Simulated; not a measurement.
## Run report: Al₃O, geometry relaxation (part 1 of 2)

The run: geometry relaxation of Al₃O (slab, 4 atoms in the cell). Method and program: DFT PBE, scalar-relativistic, plane waves, PAW, PAW set soft_1, no spin polarisation.

The structure derives from an entry of the Crystallography Open Database. The input holds or restrains some coordinates. Forces given for the steps count only the free coordinates.

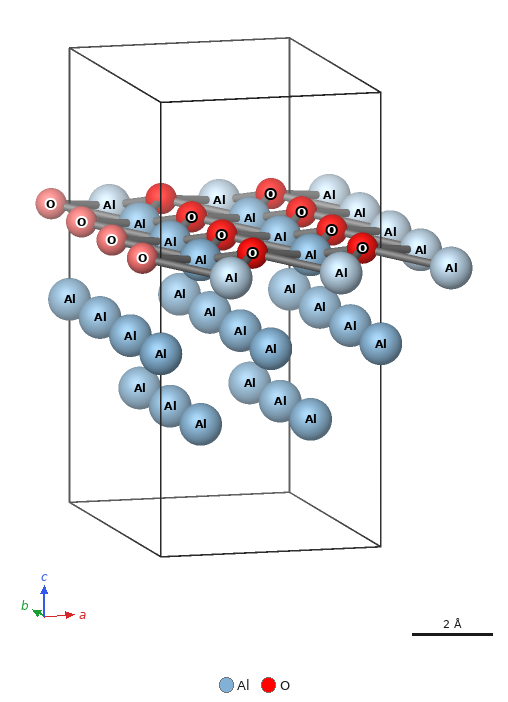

**Figure 1.** The starting structure (ball-and-stick view of the 2 × 3 repeat of the cell, with the vacuum cut short, seen slightly off an axis; neighbours outside the cell are drawn fainter). An atom can appear more than once, as a periodic image.

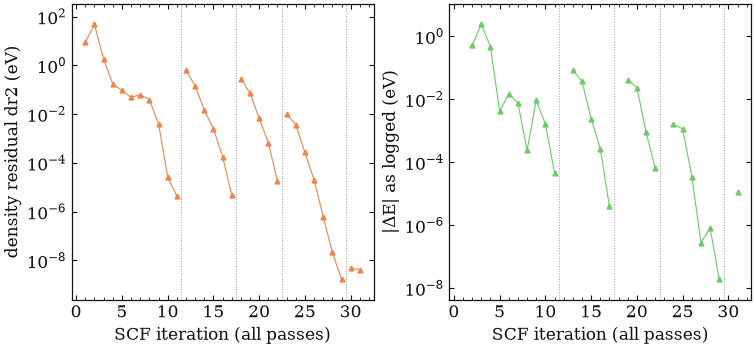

**Figure 2.** Convergence of the self-consistent field: density residual dr2 and size of the energy change against the SCF iteration. The dotted lines part the SCF passes of the relaxation: geometry steps, rejected trials and re-solves on a re-selected basis. The 5 passes take 2 to 11 iterations each, 31 in all.

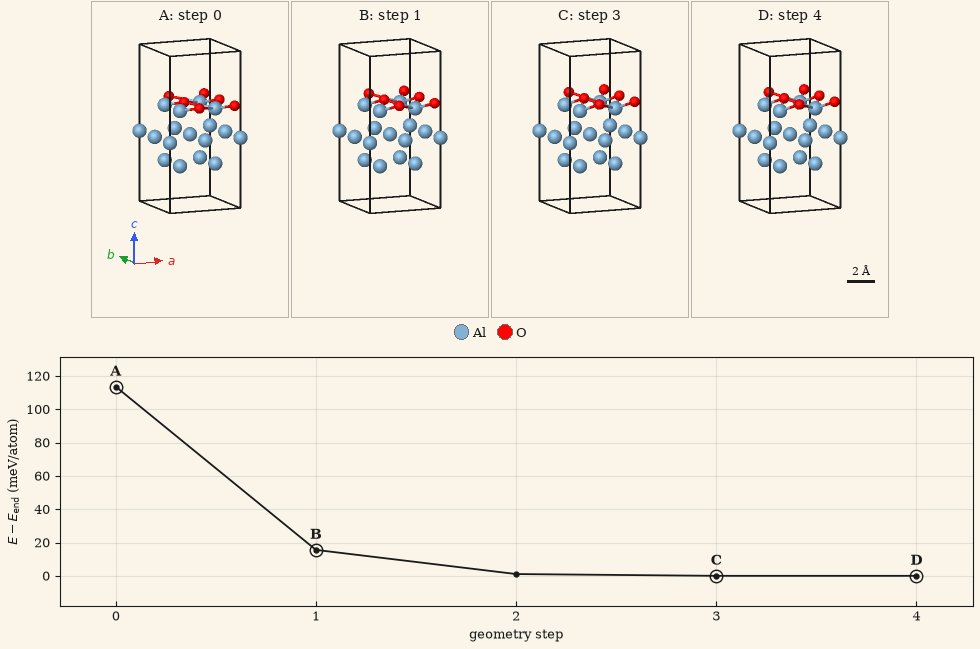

**Figure 3.** Frames of the restrained relaxation (ball-and-stick view of the 2 × 2 repeat of the cell, with the vacuum cut short, seen slightly off an axis) above the curves, on which the letters mark them (the first geometry is step 0 here and step 1 in the log).

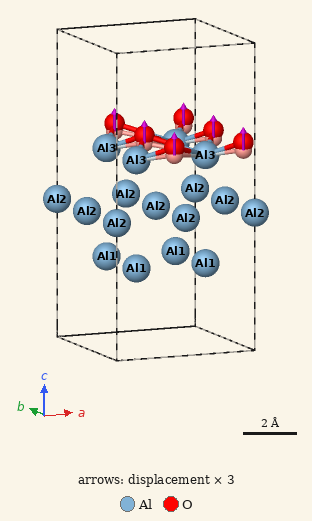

**Figure 4.** Start (faint) and end (solid) with the displacements as pink arrows, magnified 3 times (ball-and-stick view of the 2 × 2 repeat of the cell, with the vacuum cut short, seen slightly off an axis). After 4 geometry steps the energy has fallen by 113 meV per atom. Largest force component: 2.7 eV/Å at the start, 0.014 eV/Å at the end. O4 moves most: 0.30 Å. Al stays in place. The lattice vectors keep their values. Among the contacts that change: Al3–O4 1.754 → 1.839 Å. Among the angles that change: Al3–O4–Al3 151.9° → 138.8°, O4–Al3–O4 151.9° → 138.8°, O4–Al3–O4 109.1° → 101.9°. (Atoms are counted from 1 in the order of the input.)

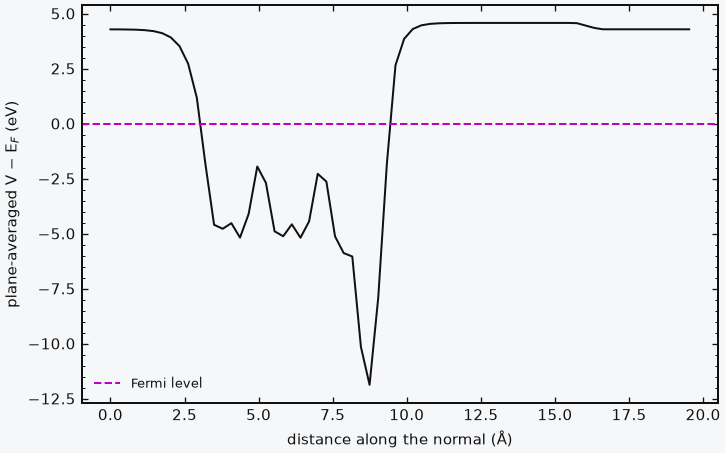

**Figure 5.** Plane average of the electrostatic potential energy of an electron across the cell, from the Fermi level. The vacuum level lies 4.58 eV above the Fermi level on the upper side and 4.29 eV on the lower.

These pictures come from the run below.

### The input
```yaml
crystal:
  lattice:
    - [2.8567582918, 0.0, 0.0]
    - [0.0, 2.8567582918, 0.0]
    - [0.0, 0.0, 19.6746954317]
  atoms:
    - { symbol: Al, position: [0.5, 0.5, 0.2033068321] }
    - { symbol: Al, position: [0.0, 0.0, 0.3092728609] }
    - { symbol: Al, position: [0.5, 0.5, 0.4154928578] }
    - { symbol: O, position: [0.8333333333, 1.0, 0.4337369861] }
basis:
  ecutwfc: 420
kpoints:
  mp_grid: { grid: [9, 9, 1] }
hamiltonian:
  xc: pbe
  pseudopotentials: { kind: paw, paw: { folder: soft_1 } }
scf:
  occupations: { method: gaussian, width: 0.1 }
output:
  forces: true
  eigenvalues: true
relax:
  adjacent_minimum: "off"
  f_tol: 0.025
  max_steps: 16
  constraints: [{ sites: [0, 1, 2] }, { sites: [3], fix: xy }]
efield:
  axis: 3
  dipole_correction: true
  ramp_width: 0.04
```

Launch command:
```bash
dft run input.yaml --threads 1 --pin off --max-ram 3072MiB --backend cpu --events-out ev --progress --plain --runs-dir out
```

### The program's output
```
Engine: dft, aarch64-unknown-linux-gnu
Pseudopotentials: kind: paw
Pseudopotential: Al, paw, valence charge 3, recommended cutoff 420 eV (normal), [file]
Pseudopotential: O, paw, valence charge 6, recommended cutoff 420 eV (normal), [file]
Functional definition: PBE
  parameter kappa = 0.804
  parameter beta = 0.06672455060314922
  exchange = pbe_x(kappa = kappa, mu = beta*pi^2/3)
  correlation = pbe_c(beta = beta)
Crystal: 4 atoms, lattice volume = 160.567 Å³
Basis set: ecut = 420 eV, 3149 PW (Γ), exchange–correlation on 40×40×270 points (8 copies of the dense FFT grid, shifted against one another)
Bands: 12, of which v1, the nominal top of the filled ones, is band 8 counted from 1 (7 counted from 0)
Symmetry: 2 space group operations
Space group: Pm (ITA 6), of the structure as read, at distance tolerance 5.4e-5 Å
k-points: 25 of 81 (time reversal used)
Non-local potential: Al, projectors of the file, l = 0: 2, l = 1: 2, l = 2: 1
Non-local potential: O, projectors of the file, l = 0: 2, l = 1: 2, l = 2: 1
PAW form: soft (Blöchl's): semilocal exchange-correlation on the pseudo side does not see the compensation charge
PAW one-centre angular grid: Al, 110 points (default); XC on 64 Gauss nodes
PAW one-centre angular grid: O, 110 points (default); XC on 64 Gauss nodes
Initial density: superposition of atomic densities (neutral atoms: chi_scale 0, normalization atom)
Initial wavefunctions: pseudopotential atomic-orbital guess
Functional: x = pbe(κ = 0.804, μ = 0.2195149727645171), c = pbe(β = 0.06672455060314922)
SCF iter   1: F=—  HF=-2182.111883 eV  |F-HF|=—  |Δ(HF+E_count)|=         —  Δρ=6.57e-2  dr2=8.91e0  ethr=3.10e-3  p=-0.000 e·Å  D=-1.90e-7 V/Å  ΔV_dip=0.00 eV  dr2_dipole=1.13e-1  V_vac-E_F(+/−)=6.14/6.14 eV  ⟨swp⟩=9.5  Hψ=2668  notcnv=0
efield: sawtooth ramp at fractional position 0.7985 (placed from the atoms, in the widest stretch of the axis that holds none; the zero of the levels goes with the place), width 0.0400; the density the first Hamiltonian is built on has a dipole p = -0.000 e·Å; the dipole correction subtracts the counter field D = -1.90e-7 V/Å, which shifts the + side's vacuum level by +0.00 eV against the − side's; the planar-averaged density in the ramp window peaks in size at 5.5e-7 e/Å³
preconditioner: auto → LDOS  [insulator: Δε(μ)=0.307 eV  Ē_g=9.170 eV  σ=0.100 eV  W_gap=0.68  n_scr=10 (ndim 8)  ℏωp=10.6 eV  f_vac=0.527  D(μ)=2.11/eV (n_scr^D=8)  ε∞_Penn≈2.3  β→1.0]
SCF iter   2: F=—  HF=-2182.625340 eV  |F-HF|=—  |Δ(HF+E_count)|=   5.13e-1  Δρ=5.03e-2  dr2=4.84e1  ethr=3.10e-3  p=0.328 e·Å  D=3.70e-1 V/Å  ΔV_dip=-7.27 eV  dr2_dipole=3.67e1  V_vac-E_F(+/−)=-1.27/6.00 eV  ⟨swp⟩=6.7  Hψ=1427  notcnv=0  defer=3  recentre
SCF iter   3: F=—  HF=-2180.212155 eV  |F-HF|=—  |Δ(HF+E_count)|=    2.41e0  Δρ=2.71e-2  dr2=1.80e0  ethr=3.10e-3  p=-0.005 e·Å  D=-6.15e-3 V/Å  ΔV_dip=0.12 eV  dr2_dipole=5.15e-3  V_vac-E_F(+/−)=5.22/5.06 eV  ⟨swp⟩=5.0  Hψ=1335  notcnv=0  defer=1
SCF iter   4: F=—  HF=-2179.745666 eV  |F-HF|=—  |Δ(HF+E_count)|=   4.66e-1  Δρ=2.52e-3  dr2=1.76e-1  ethr=3.10e-3  p=-0.042 e·Å  D=-4.75e-2 V/Å  ΔV_dip=0.93 eV  dr2_dipole=1.43e-1  V_vac-E_F(+/−)=5.06/4.13 eV  ⟨swp⟩=2.7  Hψ=757  notcnv=0  defer=4
SCF iter   5: F=—  HF=-2179.741515 eV  |F-HF|=—  |Δ(HF+E_count)|=   4.15e-3  Δρ=1.85e-3  dr2=9.38e-2  ethr=1.17e-3  p=-0.033 e·Å  D=-3.71e-2 V/Å  ΔV_dip=0.73 eV  dr2_dipole=7.72e-2  V_vac-E_F(+/−)=4.88/4.16 eV  ⟨swp⟩=2.2  Hψ=516  notcnv=0  defer=3
SCF iter   6: F=—  HF=-2179.726466 eV  |F-HF|=—  |Δ(HF+E_count)|=   1.50e-2  Δρ=9.03e-4  dr2=4.90e-2  ethr=6.26e-4  p=-0.010 e·Å  D=-1.13e-2 V/Å  ΔV_dip=0.22 eV  dr2_dipole=4.23e-2  V_vac-E_F(+/−)=4.40/4.19 eV  ⟨swp⟩=2.0  Hψ=365  notcnv=0  defer=4
SCF iter   7: F=—  HF=-2179.718892 eV  |F-HF|=—  |Δ(HF+E_count)|=   7.57e-3  Δρ=1.19e-3  dr2=6.31e-2  ethr=3.27e-4  p=0.146 e·Å  D=1.65e-1 V/Å  ΔV_dip=-3.25 eV  dr2_dipole=5.09e-2  V_vac-E_F(+/−)=1.08/4.32 eV  ⟨swp⟩=4.2  Hψ=896  notcnv=0  defer=5
SCF iter   8: F=—  HF=-2179.718650 eV  |F-HF|=—  |Δ(HF+E_count)|=   2.42e-4  Δρ=7.92e-4  dr2=3.93e-2  ethr=3.27e-4  p=0.149 e·Å  D=1.68e-1 V/Å  ΔV_dip=-3.30 eV  dr2_dipole=3.52e-2  V_vac-E_F(+/−)=0.96/4.25 eV  ⟨swp⟩=1.0  Hψ=409  notcnv=0  defer=4
SCF iter   9: F=—  HF=-2179.709353 eV  |F-HF|=—  |Δ(HF+E_count)|=   9.30e-3  Δρ=2.85e-4  dr2=4.02e-3  ethr=2.62e-4  p=0.114 e·Å  D=1.29e-1 V/Å  ΔV_dip=-2.53 eV  dr2_dipole=4.03e-3  V_vac-E_F(+/−)=1.69/4.21 eV  ⟨swp⟩=2.9  Hψ=415  notcnv=0  defer=4
SCF iter  10: F=—  HF=-2179.707737 eV  |F-HF|=—  |Δ(HF+E_count)|=   1.62e-3  Δρ=7.44e-5  dr2=2.64e-5  ethr=2.68e-5  p=0.088 e·Å  D=9.87e-2 V/Å  ΔV_dip=-1.94 eV  dr2_dipole=1.78e-5  V_vac-E_F(+/−)=2.26/4.20 eV  ⟨swp⟩=3.2  Hψ=552  notcnv=0  defer=3
SCF iter  11: F=-2179.707785 eV  HF=-2179.707784 eV  |F-HF|=4.54e-7  |Δ(HF+E_count)|=   4.66e-5  Δρ=2.70e-5  dr2=4.44e-6  ethr=1.04e-7  p=0.084 e·Å  D=9.50e-2 V/Å  ΔV_dip=-1.87 eV  dr2_dipole=1.92e-8  V_vac-E_F(+/−)=2.33/4.20 eV  ⟨swp⟩=13.9  Hψ=2636  notcnv=0
SCF 1 converged in 11 iterations: F = -2179.707785 eV  dr2 = 4.44e-6
  greatest PAW one-centre occupation: 0.872 electrons in one spin orbital (limit 2), on the O atom at site 3 (counted from 0), in its partial waves of l = 0
relax step   1: F+E_penalty+E_count = -2179.70778451 eV  Δ(F+E_penalty+E_count) = +0.000e0 eV  max|allowed force component| = 2.682e0 eV/Å  Δτ_max = 0.0000 Å  (11 SCF iters, dr2 threshold 1.56e-5 eV, accepted)
Initial density: handed on by an earlier stage of this run
Initial wavefunctions: those handed on with the density
SCF iter   1: F=—  HF=-2180.221702 eV  |F-HF|=—  |Δ(HF+E_count)|=         —  Δρ=1.04e-2  dr2=6.37e-1  ethr=3.10e-3  p=0.084 e·Å  D=9.50e-2 V/Å  ΔV_dip=-1.87 eV  dr2_dipole=2.19e-1  V_vac-E_F(+/−)=2.51/4.38 eV  ⟨swp⟩=4.2  Hψ=1574  notcnv=0  defer=3
efield: sawtooth ramp at fractional position 0.7985 (handed on by an earlier solve), width 0.0400; the density the first Hamiltonian is built on has a dipole p = 0.084 e·Å; the dipole correction subtracts the counter field D = 9.50e-2 V/Å, which shifts the + side's vacuum level by -1.87 eV against the − side's; the planar-averaged density in the ramp window peaks in size at 1.8e-6 e/Å³
preconditioner: auto → LDOS  [metal: Δε(μ)=0.023 eV  Ē_g=7.774 eV  σ=0.100 eV  W_gap=0.13  n_scr=10 (ndim 8)  ℏωp=10.6 eV  f_vac=0.547  D(μ)=1.83/eV (n_scr^D=8)  β→1.0]
SCF iter   2: F=—  HF=-2180.139047 eV  |F-HF|=—  |Δ(HF+E_count)|=   8.27e-2  Δρ=7.09e-3  dr2=1.44e-1  ethr=3.10e-3  p=0.009 e·Å  D=1.05e-2 V/Å  ΔV_dip=-0.21 eV  dr2_dipole=2.74e-3  V_vac-E_F(+/−)=4.12/4.32 eV  ⟨swp⟩=2.1  Hψ=760  notcnv=0  defer=5
SCF iter   3: F=—  HF=-2180.102186 eV  |F-HF|=—  |Δ(HF+E_count)|=   3.69e-2  Δρ=1.13e-3  dr2=1.47e-2  ethr=9.57e-4  p=0.039 e·Å  D=4.43e-2 V/Å  ΔV_dip=-0.87 eV  dr2_dipole=6.68e-3  V_vac-E_F(+/−)=3.42/4.30 eV  ⟨swp⟩=2.5  Hψ=569  notcnv=0  defer=5
SCF iter   4: F=—  HF=-2180.099748 eV  |F-HF|=—  |Δ(HF+E_count)|=   2.44e-3  Δρ=6.67e-4  dr2=2.51e-3  ethr=9.83e-5  p=0.031 e·Å  D=3.51e-2 V/Å  ΔV_dip=-0.69 eV  dr2_dipole=9.11e-4  V_vac-E_F(+/−)=3.57/4.26 eV  ⟨swp⟩=2.6  Hψ=509  notcnv=0  defer=4
SCF iter   5: F=—  HF=-2180.099476 eV  |F-HF|=—  |Δ(HF+E_count)|=   2.72e-4  Δρ=1.11e-4  dr2=1.79e-4  ethr=1.67e-5  p=0.030 e·Å  D=3.34e-2 V/Å  ΔV_dip=-0.66 eV  dr2_dipole=8.83e-5  V_vac-E_F(+/−)=3.60/4.26 eV  ⟨swp⟩=1.3  Hψ=345  notcnv=0  defer=4
SCF iter   6: F=-2180.099469 eV  HF=-2180.099472 eV  |F-HF|=3.26e-6  |Δ(HF+E_count)|=   3.94e-6  Δρ=3.26e-5  dr2=5.00e-6  ethr=6.67e-7  p=0.028 e·Å  D=3.16e-2 V/Å  ΔV_dip=-0.62 eV  dr2_dipole=5.35e-7  V_vac-E_F(+/−)=3.63/4.25 eV  ⟨swp⟩=8.5  Hψ=1919  notcnv=0
SCF 2 converged in 6 iterations: F = -2180.099469 eV  dr2 = 5.00e-6
  greatest PAW one-centre occupation: 0.866 electrons in one spin orbital (limit 2), on the O atom at site 3 (counted from 0), in its partial waves of l = 0
relax step   2: F+E_penalty+E_count = -2180.09946907 eV  Δ(F+E_penalty+E_count) = -3.917e-1 eV  max|allowed force component| = 1.149e0 eV/Å  Δτ_max = 0.1950 Å  (6 SCF iters, dr2 threshold 1.00e-4 eV, accepted)
iter 1 solved again at ethr=1.85e-3 eV; its pass at ethr=3.10e-3 eV (dr2=2.78e-1 eV) is discarded
```

Time and hardware: the PBE relaxation behind this (4 atoms in its input) took 33 s on one thread of Arm Neoverse V1, with a peak memory of 0.34 GiB. The host was shared, and the program was a development build.
